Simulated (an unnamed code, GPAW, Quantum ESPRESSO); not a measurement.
# Bands by layer and vacuum level of monolayer H-WS2, part 2 of 7

Aim: the bands that angle-resolved photoemission would see on monolayer H-WS2, and the vacuum level. Spin–orbit coupling is left out of the bands unless a step names it.

What experiments report for this system:
- Band energy, valence band maximum at K against Fermi level: -1.7 eV (nano-ARPES; single layer reference; relative to Fermi level, so depends on doping and substrate; literature references cited alongside). “Unidirectional Rashba Spin Splitting in Single Layer WS2(1-x)Se2x alloy”, 2022, arxiv:2212.03248.
- Band energy, top valence band at Gamma, binding energy below Fermi level: 1.91 eV (nanoARPES, EDC fit; single-layer region of CVD island on bilayer graphene/SiC; 300 K; Additional peak between bilayer WS2 bands, attributed to a single-layer region; energy relative to Fermi level depends on substrate and doping). “Nanoscale patterning of quasiparticle band alignment”, 2019, arxiv:1903.05345.
- Band energy, valence band maximum at K above the local valence band maximum at Gamma: 0.2 eV (k-resolved PEEM (microARPES), EDC fits; transferred single layer; same offset found on SiO2, TiO2 and hBN; one value quoted for all three substrates (hBN, SiO2, TiO2); bands strongly broadened on the oxides). “Imaging microscopic electronic contrasts at the interface of single-layer WS2 with oxide and boron nitride substrates”, 2019, arxiv:1903.10400.

unnamed code, Quantum ESPRESSO 7.5 and GPAW 26.7.0; DFT, LDA, plane-wave PAW, default files, scalar-relativistic (the session's first sound run).

So far, gap on the k-mesh (eV): step 2 (the crystal that the slab is cut from) 1.27.

### Step 3. Relaxing the atoms

System of this step: WS2. The cell holds 3 atoms: 2 S and 1 W. Cell: a = 3.183 Å, b = 3.183 Å, c = 18.127 Å, α = 90.0°, β = 90.0°, γ = 120.0°. It derives from WS2. How the cell was made: sheets cut from a layered crystal; 1 sheet. Regions: L1, 1 atom (1 S); L2, 1 atom (1 W); L3, 1 atom (1 S). Vacuum lies along c.

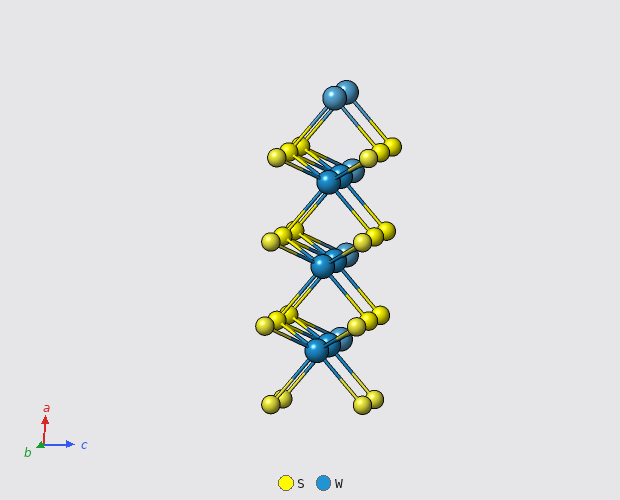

The cell of this step (sulfur yellow, tungsten blue). 3×2×1 cells are drawn. Some periodic images of atoms are drawn too.

The cut or typed positions aren't at rest, and spectra shift with geometry, so the relaxation comes first. A dispersion term is on. Its parameters are those fitted for PBE, a rough choice beside LDA, which binds strongly by itself.

Contents of input.yaml:

```yaml
crystal:
  lattice:
    - [3.183122554, 0.0, 0.0]
    - [-1.591561277, 2.756664995, 0.0]
    - [0.0, 0.0, 18.1272518865]
  atoms:
    - { symbol: S, position: [0.666666667, 0.333333333, 0.586258301] }
    - { symbol: W, position: [0.333333333, 0.666666667, 0.500201644] }
    - { symbol: S, position: [0.666666667, 0.333333333, 0.413741699] }
kpoints:
  mp_grid: { grid: [12, 12, 1] }
scf:
  occupations: { method: fermi_dirac, width: 0.02 }
  n_extra_bands: 8
hamiltonian:
  xc: lda
  pseudopotentials: { kind: paw }
  dispersion: d3bj
output:
  forces: true
  write_potential: true
  volumetric_format: []
relax:
  f_tol: 0.03
  max_steps: 45
  cell: { fix: [c, alpha, beta] }
```

The run is started by

```bash
dft run input.yaml --threads 4 --pin off --max-ram 12288MiB --backend cpu --events-out ev --progress --plain --runs-dir out
```

Numbers of over 12 decimals in the logs are rounded to 6 here.

Log:

```text
Warning: the engine holds no damping parameters fitted to this dispersion correction and functional, so the run takes those fitted to pbe (hamiltonian.dispersion, under Limitations)
[...]
Crystal: 3 atoms, lattice volume = 159.063 Å³
Basis set: ecut = 420 eV, 3121 PW (Γ)
Bands: 21, of which v1, the nominal top of the filled ones, is band 13 counted from 1 (12 counted from 0)
Symmetry: 6 space group operations
[...]
k-points: 19 of 144 (time reversal used)
[...]
SCF iter   1: F=—  HF=-11872.476537 eV  |F-HF|=—  |Δ(HF+E_count)|=         —  Δρ=6.40e-3  dr2=1.44e-1  ethr=1.77e-3  ⟨swp⟩=9.4  Hψ=2762  notcnv=0
[...]
SCF iter   9: F=-11872.457874 eV  HF=-11872.457874 eV  |F-HF|=4.00e-8  |Δ(HF+E_count)|=   1.21e-7  Δρ=4.57e-6  dr2=5.08e-8  ethr=3.85e-10  ⟨swp⟩=10.0  Hψ=2812  notcnv=0
SCF 1 converged in 9 iterations: F = -11872.457874 eV  dr2 = 5.08e-8
[...]
relax step   1: F+E_penalty+E_count = -11872.45787375 eV  Δ(F+E_penalty+E_count) = +0.000e0 eV  max|allowed force component| = 6.360e-1 eV/Å  Δτ_max = 0.0000 Å  P = -2.837 GPa  Ω = 159.063 Å³  fix = [c, alpha, beta]  reactions: c -1.837 GPa  (9 SCF iters, dr2 threshold 1.00e-7 eV, accepted)
Crystal: 3 atoms, lattice volume = 145.286 Å³
Basis set: ecut = 420 eV, 2821 PW (Γ)
[...]
iter 1 solved again at ethr=4.96e-4 eV; its pass at ethr=3.10e-3 eV (dr2=1.29e-1 eV) is discarded
[...]
SCF iter   9: F=-11872.513679 eV  HF=-11872.513679 eV  |F-HF|=6.15e-8  |Δ(HF+E_count)|=   2.82e-8  Δρ=3.01e-6  dr2=6.57e-8  ethr=1.15e-9  ⟨swp⟩=11.7  Hψ=2710  notcnv=0
SCF 2 converged in 9 iterations: F = -11872.513679 eV  dr2 = 6.57e-8
relax step   2: F+E_penalty+E_count = -11872.51367878 eV  Δ(F+E_penalty+E_count) = -5.581e-2 eV  max|allowed force component| = 1.263e-1 eV/Å  Δτ_max = 0.0301 Å  P = +1.212 GPa  Ω = 145.286 Å³  energy of the carried Pulay correction = +7.396e-4 eV  fix = [c, alpha, beta]  reactions: c -0.359 GPa  (9 SCF iters, dr2 threshold 3.00e-7 eV, accepted)
Crystal: 3 atoms, lattice volume = 151.179 Å³
Basis set: ecut = 420 eV, 2953 PW (Γ)
[...]
SCF iter   7: F=-11872.548394 eV  HF=-11872.548394 eV  |F-HF|=8.00e-8  |Δ(HF+E_count)|=   9.82e-9  Δρ=1.08e-5  dr2=1.38e-7  ethr=1.15e-9  ⟨swp⟩=10.5  Hψ=3097  notcnv=0
SCF 3 converged in 7 iterations: F = -11872.548394 eV  dr2 = 1.38e-7
relax step   3: F+E_penalty+E_count = -11872.54839362 eV  Δ(F+E_penalty+E_count) = -3.471e-2 eV  max|allowed force component| = 1.606e-2 eV/Å  Δτ_max = 0.0281 Å  P = -0.148 GPa  Ω = 151.179 Å³  energy of the carried Pulay correction = +4.152e-4 eV  fix = [c, alpha, beta]  reactions: c -0.055 GPa  (7 SCF iters, dr2 threshold 3.00e-7 eV, accepted)
[...]
relax step   4: F+E_penalty+E_count = -11872.54870770 eV  Δ(F+E_penalty+E_count) = -3.141e-4 eV  max|allowed force component| = 2.707e-3 eV/Å  Δτ_max = 0.0014 Å  P = -0.016 GPa  Ω = 150.708 Å³  energy of the carried Pulay correction = +4.407e-4 eV  fix = [c, alpha, beta]  reactions: c -0.022 GPa  (7 SCF iters, dr2 threshold 9.52e-8 eV, accepted)
[...]
SCF iter   1: F=—  HF=-11872.548324 eV  |F-HF|=—  |Δ(HF+E_count)|=         —  Δρ=3.83e-5  dr2=2.84e-7  ethr=1.13e-6  ⟨swp⟩=4.3  Hψ=4162  notcnv=0
eigensolver tolerance schedule: the retry pair's looser diagonalisation over-reported the residual by 1029.51 of it (diagonalisation noise at 0.60 of the residual, at the tolerance the schedule requests for it); recorded, not acted on — ethr = c·dr2/N_el stays at c = 1.0e-1
[...]
SCF iter   2: F=—  HF=-11872.548299 eV  |F-HF|=—  |Δ(HF+E_count)|=   2.54e-5  Δρ=1.90e-5  dr2=1.13e-7  ethr=1.09e-9  ⟨swp⟩=3.4  Hψ=824  notcnv=0
[...]
SCF iter   8: F=-11872.548299 eV  HF=-11872.548299 eV  |F-HF|=9.09e-12  |Δ(HF+E_count)|=  7.28e-12  Δρ=2.35e-8  dr2=4.34e-13  ethr=1.00e-12  ⟨swp⟩=8.2  Hψ=1915  notcnv=0
SCF 5 converged in 8 iterations: F = -11872.548299 eV  dr2 = 4.34e-13
relax step   5: F+E_penalty+E_count = -11872.54829907 eV  Δ(F+E_penalty+E_count) = +4.086e-4 eV  max|allowed force component| = 2.538e-3 eV/Å  Δτ_max = 0.0000 Å  P = -0.017 GPa  Ω = 150.708 Å³  fix = [c, alpha, beta]  reactions: c -0.022 GPa  stress off target by 1.46e-2 GPa on what of the cell is left free  SCF on the basis re-selected at this cell (its energy is not comparable with the rows above)  (8 SCF iters)
basis re-selected at this cell: Δ(F+E_penalty+E_count) = +4.086e-4 eV, ΔP = -0.001 GPa vs the last step (what re-selecting the basis moved, of the pressure what is left beyond the Pulay correction that the steps carried, after the strain that the cell walked since its last selection, with what the two solves' SCF thresholds leave and, on support functions, any second-order correction that the steps lacked; it is no m [...]
WARN: The output density's exchange-correlation potential varies sharply where the density is thin. Do not read a vacuum level from v_tot or v_xc, or from such a field of the output density. On a cell that repeats whose density bears no net charge and no dipole along the vacuum's axis use v_es (v_loc + v_h of the components); under efield.dipole_correction with no amplitude use v_es + v_field, which holds any externa [...]
SCF converged after 8 iterations
Free energy (F): -11872.548299 eV
[...]
Internal energy: -11872.548299 eV  (E = F + TS)
E sigma→0 (E₀):  -11872.548299 eV
Fermi energy:    0.964301 eV
[...]
--- Forces (eV/Å), atoms counted from 1 ---
  atom   1  S      0.00000000     0.00000000    -0.00194498
  atom   2  W      0.00000000     0.00000000    -0.00067148
  atom   3  S     -0.00000000     0.00000000     0.00249904
  max |Σ_I F_I| component: 1.17e-4 eV/Å
--- Stress (GPa, compression-positive) ---
       -0.014554      -0.000000       0.000000
        0.000000      -0.014554      -0.000000
        0.000000      -0.000000      -0.022025
  P = ⅓ Tr σ = -0.0170 GPa (-0.170 kbar)
--- Band table (eV; the first three rows and the last of 19) ---
  k-point 0: bands = [... 9 lower, -2.3168, -1.5189, -1.5189, -0.2793, 3.1070, 3.1070, 3.2828, 3.2828, ... 4 higher]
  k-point 1: bands = [... 9 lower, -2.6884, -1.7193, -1.3646, -0.3114, 2.9230, 2.9854, 3.1637, 3.3404, ... 4 higher]
  k-point 2: bands = [... 9 lower, -2.3741, -2.1820, -1.3894, -0.5190, 2.3781, 2.9100, 2.9745, 3.8665, ... 4 higher]
  k-point 18: bands = [... 9 lower, -3.8970, -3.3844, -2.4623, -0.0185, 2.0903, 3.2228, 4.2737, 6.0224, ... 4 higher]
--- Relaxed structure (4 steps of the walk, 4 accepted, 1 SCFs on fresh bases) ---
  F+E_penalty+E_count = -11872.54829907 eV   max|allowed force component| = 2.538e-3 eV/Å   (the final SCF, on the basis selected at the relaxed cell)
  cell:  # Å, volume = 150.7078 Å³
    - [3.098393, 0, 0]
    - [-1.549197, 2.683287, 0]
    - [0, 0, 18.1272518865]
  atoms:
    - { symbol: S, position: [0.666667, 0.333333, 0.586449] }
    - { symbol: W, position: [0.333333, 0.666667, 0.500068] }
    - { symbol: S, position: [0.666667, 0.333333, 0.413684] }
```

Wall time 6.1 s (4 threads of Intel Xeon Platinum 8488C (Sapphire Rapids), shared host); peak memory 0.49 GiB.

The steps of the relaxation:

```tsv
step	energy less that of the first step (eV)	largest force component (eV/Å)	pressure (GPa)	volume (Å³)
1	0.0000	0.6360	-2.84	159.06
2	-0.0558	0.1263	1.21	145.29
3	-0.0905	0.0161	-0.15	151.18
4	-0.0908	0.0027	-0.02	150.71
5*	-0.0904	0.0025	-0.02	150.71
```

Relaxation steps marked * repeat the geometry before them on a plane-wave basis chosen anew for their cell, so energy and pressure can jump there.

Forces are held to the 6 operations that the run works with; a distortion that breaks them can't arise in this run.

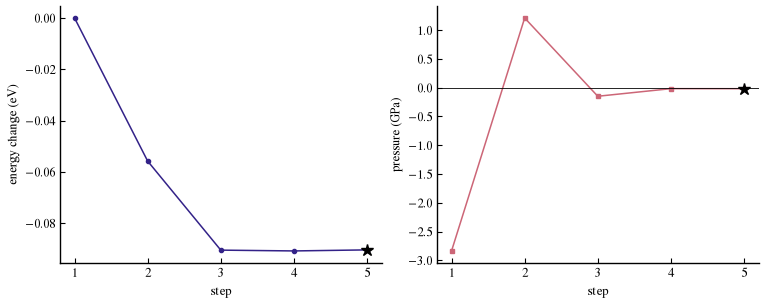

Energy and pressure along the relaxation. Stars mark steps on a basis chosen anew.

```tsv
cell as run	before	after	change
a (Å)	3.183	3.098	-2.7 %
b (Å)	3.183	3.098	-2.7 %
```

Final coordinates:

```xyz
3
Lattice="3.0984 0.0000 0.0000 -1.5492 2.6833 0.0000 0.0000 0.0000 18.1273" Properties=species:S:1:pos:R:3
S     1.5492    0.8944   10.6307
W     0.0000    1.7889    9.0649
S     1.5492    0.8944    7.4990
```

This step gave:

```
free energy                                                         : -11872.5483 eV
Fermi energy                                                        : 0.9643 eV
symmetry operations                                                 : 6
pressure                                                            : -0.01704 GPa
gap on the k-mesh                                                   : 1.988 eV
ionisation potential, upper face                                    : 5.916 eV
upper vacuum level less the lowest empty level (Kohn–Sham affinity) : 3.928 eV
ionisation potential, lower face                                    : 5.916 eV
```

The relaxation ends with a largest force component of 0.0025 eV/Å.

(Continued in part 3 of 7.)

[Logs are printed without paths, hosts, clocks, repeated set-up lines and the standing remarks that a program may print on its own settings, such as how far it seeks lower states.]

[Hosts, paths, dates, database ids (printed as entryN), source tags and the programs' standing remarks are cut or masked in the printed files.]

[Maps of the electrostatic potential energy from the unnamed code leave out the sawtooth potential of an applied field or a dipole correction, so their vacuum need not be flat; work functions include it.]
